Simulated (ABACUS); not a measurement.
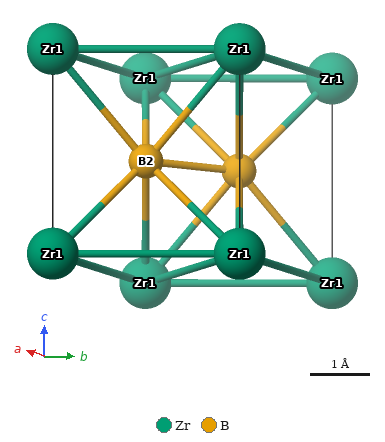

*The structure (ball-and-stick view of the cell of the calculation, seen at an oblique angle; atoms are numbered from 1 in the order of the input). An atom can appear more than once, as a periodic image.*

Near neighbours in the periodic cell (some may lie outside the picture): Zr has 12 B at 2.54 Å and 6 Zr at 3.17 Å; B has 3 B at 1.83 Å and 6 Zr at 2.54 Å.

# Run report: ZrB₂, band-structure run

ZrB₂ (P6/mmm, 3 atoms in the cell), computed with Kohn-Sham DFT of a periodic cell, BLYP, unnamed-code NC PBE, no spin polarisation (ABACUS 3.10.1).

The structure derives from an entry of the Crystallography Open Database. It belongs to a series of runs on one base structure; here: bands on the converged density.

### Input file
```
INPUT_PARAMETERS
suffix              ZrB2
calculation         nscf
basis_type          pw
pseudo_dir          ./
symmetry            -1
dft_functional      GGA_X_B88+GGA_C_LYP
ecutwfc             83.0
pseudo_rcut         7
nspin               1
nbands              19
ks_solver           dav
smearing_method     fd
smearing_sigma      0.00367493
scf_thr             1e-08
scf_nmax            100
mixing_type         broyden
mixing_beta         0.7
init_chg            file
pw_diag_thr         1e-07
out_band            1
kpar                4
```

### File STRU
```
ATOMIC_SPECIES
Zr 91.2240 Zr.upf
B 10.8100 B.upf

LATTICE_CONSTANT
1.8897261246

LATTICE_VECTORS
3.1700000000 0.0000000000 0.0000000000
-1.5850000000 2.7453005300 0.0000000000
0.0000000000 0.0000000000 3.5330000000

ATOMIC_POSITIONS
Direct

Zr
0.0
1
0.0000000000 0.0000000000 0.0000000000 1 1 1

B
0.0
2
0.6666666667 0.3333333333 0.5000000000 1 1 1
0.3333333333 0.6666666667 0.5000000000 1 1 1
```

### File KPT
```
K_POINTS
12
Line
0.00000000 0.00000000 0.00000000 10 // G
0.50000000 0.00000000 0.00000000 10 // M
0.33333333 0.33333333 0.00000000 10 // K
0.00000000 0.00000000 0.00000000 10 // G
0.00000000 0.00000000 0.50000000 10 // A
0.50000000 0.00000000 0.50000000 10 // L
0.33333333 0.33333333 0.50000000 10 // H
0.00000000 0.00000000 0.50000000 1 // A
0.50000000 0.00000000 0.50000000 10 // L
0.50000000 0.00000000 0.00000000 1 // M
0.33333333 0.33333333 0.00000000 10 // K
0.33333333 0.33333333 0.50000000 1 // H
```

Run as:
```bash
OMP_NUM_THREADS=1 mpirun -np 4 abacus > log
```

### What the program printed
```
ABACUS v3.10.1

               Atomic-orbital Based Ab-initio Computation at UStc

 ------------------------------------------------------------------------------------

 READING GENERAL INFORMATION
                           global_out_dir = OUT.ZrB2/
                           global_in_card = INPUT
                               pseudo_dir = ./
                              orbital_dir =
                                    DSIZE = 4
                                    GSIZE = 1

 READING UNITCELL INFORMATION
                                    ntype = 2
                  lattice constant (Bohr) = 1.88973
              lattice constant (Angstrom) = 1

 READING ATOM TYPE 1
                               atom label = Zr
                      L=0, number of zeta = 1
                      L=1, number of zeta = 1
                      L=2, number of zeta = 1
             number of atom for this type = 1

 READING ATOM TYPE 2
                               atom label = B
                      L=0, number of zeta = 1
                      L=1, number of zeta = 1
                      L=2, number of zeta = 1
             number of atom for this type = 2

                        TOTAL ATOM NUMBER = 3
DIRECT COORDINATES
    atom                   x                   y                   z     mag                  vx                  vy                  vz
taud_Zr1            0.0000000000        0.0000000000        0.0000000000  0.0000        0.0000000000        0.0000000000        0.0000000000
taud_B1            0.6666666667        0.3333333333        0.5000000000  0.0000        0.0000000000        0.0000000000        0.0000000000
taud_B2            0.3333333333        0.6666666667        0.5000000000  0.0000        0.0000000000        0.0000000000        0.0000000000

                          Volume (Bohr^3) = 207.486
                             Volume (A^3) = 30.7463

 Lattice vectors: (Cartesian coordinate: in unit of a_0)
                +3.17                  +0                  +0
               -1.585             +2.7453                  +0
                   +0                  +0              +3.533
 Reciprocal vectors: (Cartesian coordinate: in unit of 2 pi/a_0)
            +0.315457           +0.182129                  -0
                   -0           +0.364259                  -0
                   +0                  -0           +0.283046
 The esolver type has been set to : ksdft_pw

                PAO radial cut off (Bohr) = 7

 Read in pseudopotential file is Zr.upf
                     pseudopotential type = NC
          exchange-correlation functional = PBE
                 nonlocal core correction = 1
                        valence electrons = 12
                                     lmax = 2
                           number of zeta = 4
                     number of projectors = 6
                           L of projector = 0
                           L of projector = 0
                           L of projector = 1
                           L of projector = 1
                           L of projector = 2
                           L of projector = 2
 XC functional updated to : GGA_X_B88+GGA_C_LYP
          exchange-correlation functional = GGA_X_B88+GGA_C_LYP
                PAO radial cut off (Bohr) = 7

 Read in pseudopotential file is B.upf
                     pseudopotential type = NC
          exchange-correlation functional = PBE
                 nonlocal core correction = 1
                        valence electrons = 3
                                     lmax = 1
                           number of zeta = 2
                     number of projectors = 4
                           L of projector = 0
                           L of projector = 0
                           L of projector = 1
                           L of projector = 1
 XC functional updated to : GGA_X_B88+GGA_C_LYP
          exchange-correlation functional = GGA_X_B88+GGA_C_LYP
     initial pseudo atomic orbital number = 18

 SETUP THE ELECTRONS NUMBER
            electron number of element Zr = 12
      total electron number of element Zr = 12
             electron number of element B = 3
       total electron number of element B = 6
            AUTOSET number of electrons:  = 18
                           occupied bands = 9
                                   NBANDS = 19
                                   NLOCAL = 27

%%%%%%%%%%%%%%%%%%%%%%%%%%%%%%%%%%%%%%%%%%%%%%%%%%%%%%%%%%%%%%%%%%%%%%%%%%%%%%%%%%%%%%%%%%%%%%%%%%%%%%%%%%
 Warning: the number of valence electrons in pseudopotential > 4 for Zr: [Kr] 4d2 5s2
 Pseudopotentials with additional electrons can yield (more) accurate outcomes, but may be less efficient.
 If you're confident that your chosen pseudopotential is appropriate, you can safely ignore this warning.
%%%%%%%%%%%%%%%%%%%%%%%%%%%%%%%%%%%%%%%%%%%%%%%%%%%%%%%%%%%%%%%%%%%%%%%%%%%%%%%%%%%%%%%%%%%%%%%%%%%%%%%%%%

 SETUP THE PLANE WAVE BASIS
 energy cutoff for charge/potential (unit:Ry) = 332
            fft grid for charge/potential = [ 36, 36, 40 ]
                        fft grid division = [ 1, 1, 1 ]
        big fft grid for charge/potential = [ 36, 36, 40 ]
                                     nbxx = 51840
                                     nrxx = 51840

 SETUP PLANE WAVES FOR CHARGE/POTENTIAL
                    number of plane waves = 21141
                         number of sticks = 823

 PARALLEL PW FOR CHARGE/POTENTIAL
     PROC   COLUMNS(POT)             PW
        1            823          21141
 --------------- sum -------------------
        1            823          21141
                            number of |g| = 1030
                                  max |g| = 29.9993
                                  min |g| = 0

----------- Double Check Mixing Parameters Begin ------------
mixing_type: broyden
mixing_beta: 0.7
mixing_gg0: 1
mixing_gg0_min: 0.1
mixing_ndim: 8
----------- Double Check Mixing Parameters End ------------

 SETUP K-POINTS
                                    nspin = 1
                                   nkstot = 93
K-POINTS DIRECT COORDINATES
 KPOINTS    DIRECT_X    DIRECT_Y    DIRECT_Z  WEIGHT
       1  0.00000000  0.00000000  0.00000000  1.0000
       2  0.05000000  0.00000000  0.00000000  1.0000
       3  0.10000000  0.00000000  0.00000000  1.0000
       4  0.15000000  0.00000000  0.00000000  1.0000
       5  0.20000000  0.00000000  0.00000000  1.0000
       6  0.25000000  0.00000000  0.00000000  1.0000
       7  0.30000000  0.00000000  0.00000000  1.0000
       8  0.35000000  0.00000000  0.00000000  1.0000
       9  0.40000000  0.00000000  0.00000000  1.0000
      10  0.45000000  0.00000000  0.00000000  1.0000
      11  0.50000000  0.00000000  0.00000000  1.0000
      12  0.48333333  0.03333333  0.00000000  1.0000
      13  0.46666667  0.06666667  0.00000000  1.0000
      14  0.45000000  0.10000000  0.00000000  1.0000
      15  0.43333333  0.13333333  0.00000000  1.0000
      16  0.41666666  0.16666666  0.00000000  1.0000
      17  0.40000000  0.20000000  0.00000000  1.0000
      18  0.38333333  0.23333333  0.00000000  1.0000
      19  0.36666666  0.26666666  0.00000000  1.0000
      20  0.35000000  0.30000000  0.00000000  1.0000
      21  0.33333333  0.33333333  0.00000000  1.0000
      22  0.30000000  0.30000000  0.00000000  1.0000
      23  0.26666666  0.26666666  0.00000000  1.0000
      24  0.23333333  0.23333333  0.00000000  1.0000
      25  0.20000000  0.20000000  0.00000000  1.0000
      26  0.16666666  0.16666666  0.00000000  1.0000
      27  0.13333333  0.13333333  0.00000000  1.0000
      28  0.10000000  0.10000000  0.00000000  1.0000
      29  0.06666667  0.06666667  0.00000000  1.0000
      30  0.03333333  0.03333333  0.00000000  1.0000
[... 63 further k points ...]

           k-point number in this process = 24
       minimum distributed K point number = 23

[... K-POINTS CARTESIAN COORDINATES: 24 rows ...]

[... K-POINTS DIRECT COORDINATES: 24 rows ...]

 SETUP PLANE WAVES FOR WAVE FUNCTIONS
     energy cutoff for wavefunc (unit:Ry) = 83
              fft grid for wave functions = [ 36, 36, 40 ]
                    number of plane waves = 3309
                         number of sticks = 241

 PARALLEL PW FOR WAVE FUNCTIONS
     PROC   COLUMNS(POT)             PW
        1            241           3309
 --------------- sum -------------------
        1            241           3309

 SETUP NONLOCAL PSEUDOPOTENTIALS IN PLANE WAVE BASIS
 Zr non-local projectors:
 projector 1 L=0
 projector 2 L=0
 projector 3 L=1
 projector 4 L=1
 projector 5 L=2
 projector 6 L=2
 B non-local projectors:
 projector 1 L=0
 projector 2 L=0
 projector 3 L=1
 projector 4 L=1
      TOTAL NUMBER OF NONLOCAL PROJECTORS = 34

 Init Non-Local PseudoPotential table :
 Init Non-Local-Pseudopotential done.

                                     npwx = 2669

 Make real space PAO into reciprocal space.
       max mesh points in Pseudopotential = 701
     dq(describe PAO in reciprocal space) = 0.01
                                    max q = 1098

 number of pseudo atomic orbitals for Zr is 4
WARNING: norm of atomic wavefunction # 3 of atomic type Zr is 0.99804, renormalized
WARNING: norm of atomic wavefunction # 4 of atomic type Zr is 0.987653, renormalized

 number of pseudo atomic orbitals for B is 2
WARNING: norm of atomic wavefunction # 1 of atomic type B is 0.999868, renormalized
WARNING: norm of atomic wavefunction # 2 of atomic type B is 0.997313, renormalized

 -------------------------------------------
 NONSELF-CONSISTENT
 -------------------------------------------
                                 init_chg = file
 try to read charge from file
 Read in the charge density: OUT.ZrB2//ZrB2-CHARGE-DENSITY.restart

 PW ALGORITHM --------------- ION=   1  ELEC=   1--------------------------------
 k(1/93) Iter steps (avg)=23 threshold=1e-07
 k(2/93) Iter steps (avg)=25 threshold=1e-07
 k(3/93) Iter steps (avg)=19 threshold=1e-07
 k(4/93) Iter steps (avg)=22 threshold=1e-07
 k(5/93) Iter steps (avg)=22 threshold=1e-07
 k(6/93) Iter steps (avg)=23 threshold=1e-07
 k(7/93) Iter steps (avg)=16 threshold=1e-07
 k(8/93) Iter steps (avg)=16 threshold=1e-07
 k(9/93) Iter steps (avg)=16 threshold=1e-07
 k(10/93) Iter steps (avg)=13 threshold=1e-07
 k(11/93) Iter steps (avg)=12 threshold=1e-07
 k(12/93) Iter steps (avg)=14 threshold=1e-07
 k(13/93) Iter steps (avg)=14 threshold=1e-07
 k(14/93) Iter steps (avg)=14 threshold=1e-07
 k(15/93) Iter steps (avg)=16 threshold=1e-07
 k(16/93) Iter steps (avg)=15 threshold=1e-07
 k(17/93) Iter steps (avg)=13 threshold=1e-07
 k(18/93) Iter steps (avg)=13 threshold=1e-07
 k(19/93) Iter steps (avg)=13 threshold=1e-07
 k(20/93) Iter steps (avg)=17 threshold=1e-07
 k(21/93) Iter steps (avg)=13 threshold=1e-07
 k(22/93) Iter steps (avg)=23 threshold=1e-07
 k(23/93) Iter steps (avg)=20 threshold=1e-07
 k(24/93) Iter steps (avg)=20 threshold=1e-07
[... levels at 24 k points of this process ...]

 Density error is 0.00000000000
                          Error Threshold = 1.00000000000e-07
----------------------------------------------------------
     Energy           Rydberg                 eV
----------------------------------------------------------
 E_KohnSham     -112.8958605761      -1536.0269844479
 E_KS(sigma->0) -112.8956261162      -1536.0237944579
 E_Harris       -112.8958605761      -1536.0269844479
 E_band         -1.0393269509        -14.1407686167
 E_one_elec     -3.7893151002        -51.5562768798
 E_Hartree      12.4388744795        169.2395696282
 E_xc           -24.9541630654       -339.5188065108
 E_Ewald        -96.5907879703       -1314.1850907056
 E_entropy(-TS) -0.0004689197        -0.0063799799
 E_descf        0.0000000000         0.0000000000
 E_exx          0.0000000000         0.0000000000
 E_Fermi        1.2320771440         16.7632695340
----------------------------------------------------------

 charge density convergence is achieved
 final etot is -1536.0269844 eV
 EFERMI = 16.763269534 eV

 STATE ENERGY(eV) AND OCCUPATIONS    NSPIN == 1
 1/24 kpoint (Cartesian) = 0.0000 0.0000 0.0000 (2605 pws)
       1       -32.3742      0.0215054
       2       -10.5627      0.0215054
       3       -10.0215      0.0215054
       4       -10.0215      0.0215054
       5        3.77283      0.0215054
       6        13.7494      0.0215054
       7        13.7494      0.0215054
       8        13.9416      0.0215054
       9        14.0902      0.0215054
      10        19.7122    5.22881e-28
      11        19.7122    5.22881e-28
      12        20.4468    2.17792e-34
      13        20.4468    2.17792e-34
      14        21.2977    8.84607e-42
      15        21.6648    5.73670e-45
      16        21.6648    5.73669e-45
      17        24.1052    3.64491e-66
      18        25.7280    2.92096e-80
      19        31.9873        0.00000

 2/24 kpoint (Cartesian) = 0.015773 0.0091065 0.0000 (2613 pws)
       1       -32.3714      0.0215054
       2       -10.5587      0.0215054
       3       -10.0456      0.0215054
       4       -10.0267      0.0215054
       5        3.82267      0.0215054
       6        13.5995      0.0215054
       7        13.7518      0.0215054
       8        13.9909      0.0215054
       9        14.0317      0.0215054
      10        19.6815    9.67084e-28
      11        19.7997    9.08057e-29
      12        20.1171    1.58925e-31
      13        20.2295    1.67953e-32
      14        21.5219    9.99749e-44
      15        21.8933    5.93540e-47
      16        22.0238    4.36806e-48
      17        23.9377    1.03732e-64
      18        25.8237    4.30780e-81
      19        32.0944        0.00000

 3/24 kpoint (Cartesian) = 0.031546 0.018213 0.0000 (2633 pws)
       1       -32.3634      0.0215054
       2       -10.5468      0.0215054
       3       -10.1150      0.0215054
       4       -10.0419      0.0215054
       5        3.97005      0.0215054
       6        13.1925      0.0215054
       7        13.7540      0.0215054
       8        13.8724      0.0215054
       9        14.1275      0.0215054
      10        19.5232    2.29298e-26
      11        19.5940    5.55798e-27
      12        19.9064    1.07594e-29
      13        20.0226    1.05344e-30
      14        22.0935    1.08432e-48
      15        22.2631    3.64488e-50
      16        22.7736    1.34204e-54
      17        23.5407    2.91585e-61
      18        26.0862    2.26198e-83
      19        32.4097        0.00000

 4/24 kpoint (Cartesian) = 0.047319 0.027319 0.0000 (2651 pws)
       1       -32.3508      0.0215054
       2       -10.5284      0.0215054
       3       -10.2214      0.0215054
       4       -10.0654      0.0215054
       5        4.20903      0.0215054
       6        12.6180      0.0215054
       7        13.6495      0.0215054
       8        13.7442      0.0215054
       9        14.3115      0.0215054
      10        18.9695    1.47821e-21
      11        19.4628    7.66807e-26
      12        19.7015    6.47980e-28
      13        20.2529    1.05133e-32
      14        22.4873    4.11074e-52
      15        22.9810    2.11660e-56
      16        23.1584    6.09369e-58
      17        23.6911    1.44070e-62
      18        26.4348    2.12224e-86
      19        32.9169        0.00000

 5/24 kpoint (Cartesian) = 0.063091 0.036426 0.0000 (2663 pws)
       1       -32.3350      0.0215054
       2       -10.5050      0.0215054
       3       -10.3529      0.0215054
       4       -10.0948      0.0215054
       5        4.53114      0.0215054
       6        11.9538      0.0215054
       7        13.4018      0.0215054
       8        13.7107      0.0215054
       9        14.4676      0.0215054
      10        18.6105    1.94061e-18
      11        19.3052    1.79233e-24
      12        19.6651    1.34102e-27
      13        20.2822    5.85379e-33
      14        22.6441    1.78899e-53
      15        23.0781    3.03963e-57
      16        24.0040    2.75757e-65
      17        24.7177    1.74385e-71
      18        26.7418    4.57352e-89
      19        33.5917        0.00000

 6/24 kpoint (Cartesian) = 0.078864 0.045532 0.0000 (2663 pws)
       1       -32.3173      0.0215054
       2       -10.4953      0.0215054
       3       -10.4789      0.0215054
       4       -10.1271      0.0215054
       5        4.92683      0.0215054
       6        11.2487      0.0215054
       7        13.1599      0.0215054
       8        13.6501      0.0215054
       9        14.5053      0.0215054
      10        18.5700    4.36069e-18
      11        19.1395    4.92927e-23
      12        19.7981    9.38250e-29
      13        20.0212    1.08280e-30
      14        22.7238    3.62827e-54
      15        23.4215    3.16252e-60
      16        25.1317    4.41440e-75
      17        25.8239    4.29403e-81
      18        26.8707        0.00000
      19        34.4046        0.00000

[... levels at 18 further k points ...]

 --------------------------------------------
 !FINAL_ETOT_IS -1536.026984447892 eV
 --------------------------------------------

 Output bands in file: OUT.ZrB2/BANDS_1.dat
```

### Standard output
```
ABACUS v3.10.1

               Atomic-orbital Based Ab-initio Computation at UStc

 dft_functional readin is: GGA_X_B88+GGA_C_LYP
 dft_functional in pseudopot file is: PBE
 Please make sure this is what you need
 dft_functional readin is: GGA_X_B88+GGA_C_LYP
 dft_functional in pseudopot file is: PBE
 Please make sure this is what you need

%%%%%%%%%%%%%%%%%%%%%%%%%%%%%%%%%%%%%%%%%%%%%%%%%%%%%%%%%%%%%%%%%%%%%%%%%%%%%%%%%%%%%%%%%%%%%%%%%%%%%%%%%
 Warning: the number of valence electrons in pseudopotential > 4 for Zr: [Kr] 4d2 5s2
 Pseudopotentials with additional electrons can yield (more) accurate outcomes, but may be less efficient.
 If you're confident that your chosen pseudopotential is appropriate, you can safely ignore this warning.
%%%%%%%%%%%%%%%%%%%%%%%%%%%%%%%%%%%%%%%%%%%%%%%%%%%%%%%%%%%%%%%%%%%%%%%%%%%%%%%%%%%%%%%%%%%%%%%%%%%%%%%%%

 UNIFORM GRID DIM        : 36 * 36 * 40
 UNIFORM GRID DIM(BIG)   : 36 * 36 * 40
func,idGGA_X_B88 106
func,idGGA_C_LYP 131
 ---------------------------------------------------------
 ---------------------------------------------------------
 SPIN    KPOINTS         PROCESSORS  THREADS
 1       93              4           4
 ---------------------------------------------------------
 Use plane wave basis
 ---------------------------------------------------------
 ELEMENT NATOM       XC
 Zr      1
 B       2
 ---------------------------------------------------------
 Initial plane wave basis and FFT box
 ---------------------------------------------------------
 -------------------------------------------
 NONSELF-CONSISTENT :
 -------------------------------------------
 START CHARGE      : file
 ITER       ETOT/eV          EDIFF/eV         DRHO     TIME/s
 DA1     -1.53602698e+03   0.00000000e+00   0.0000e+00   3.96
```

### Summary

| quantity | value |
| --- | --- |
| outcome | converged |
| space group (tolerance 0.01 Å) | P6/mmm (191) |
| electrons treated | 18 |
| hardware | 4 threads of Intel Xeon (Granite Rapids), 32 GiB of memory available, shared host |
| wall time | 4.3 s (CPU time 17 s) |
| peak memory | 0.36 GiB |
